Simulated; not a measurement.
# LiCl: vibrational heat capacity

LiCl (space group Fm3̄m, No. 225), with a = 4.972 Å. The phonons behind the curve were computed with LDA from force constants that density-functional perturbation theory gave on 4 × 4 × 4 wavevectors (a plane-wave cutoff of 1007 eV and 8 × 8 × 8 k-points).

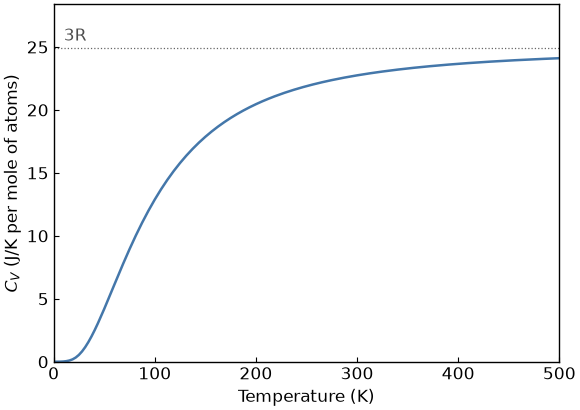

At 300 K the heat capacity is 22.7 J/K per mole of atoms, 91 % of the classical 3R = 24.9. It passes half of the classical value at 97 K. The highest phonon frequency is 417 cm⁻¹, which corresponds to 599 K: far below that temperature the stiffest modes are hardly excited. All of this is harmonic, at constant volume.

Run time: 1.7 min on 2 threads of Intel Xeon Platinum 8375C at 2.90GHz (Ice Lake), shared host (DFPT phonons, LDA, LiCl, 2 atoms, k-mesh 8×8×8, cutoff 1006.8 eV, q-mesh 4×4×4).
